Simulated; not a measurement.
# Surface and inner atoms of Mo: density of states

A free-standing slab of Mo with (100) faces, 8 atomic layers thick. Calculated with the PBEsol functional (a plane-wave cutoff of 420 eV and 12 × 12 × 1 k-points). Curves are smoothed (Gaussian, σ = 0.15 eV).

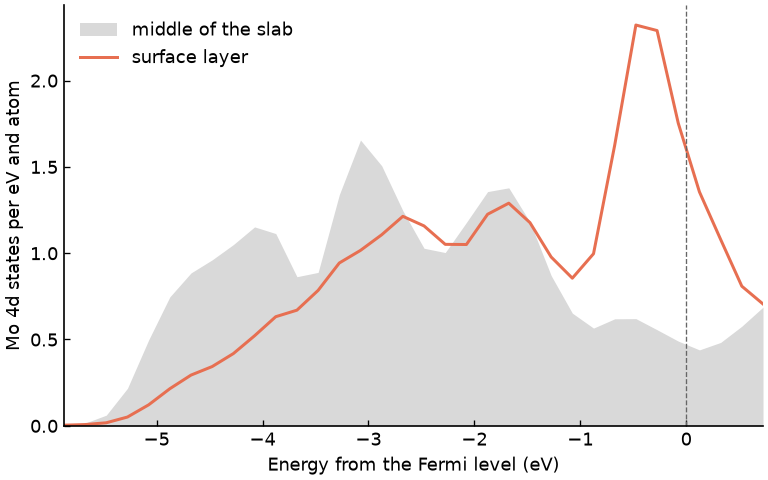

In the range drawn the filled Mo 4d states of a surface atom lie at −1.87 eV on average, those of an atom in the middle of the slab at −2.73 eV. At the Fermi level the surface atom has 1.6 Mo 4d states per eV, the inner one 0.47. The slab keeps the crystal's own surface cell. The real face rebuilds itself, which changes the states at the Fermi level.

So thin a slab has no true bulk in its middle.

Run time: 36 s on 4 threads of Intel Xeon at 2.50GHz (Skylake/Cascade Lake), shared host (SCF, states at listed k-points and DOS, PBEsol, Mo, 8 atoms, k-mesh 12×12×1, cutoff 420 eV).
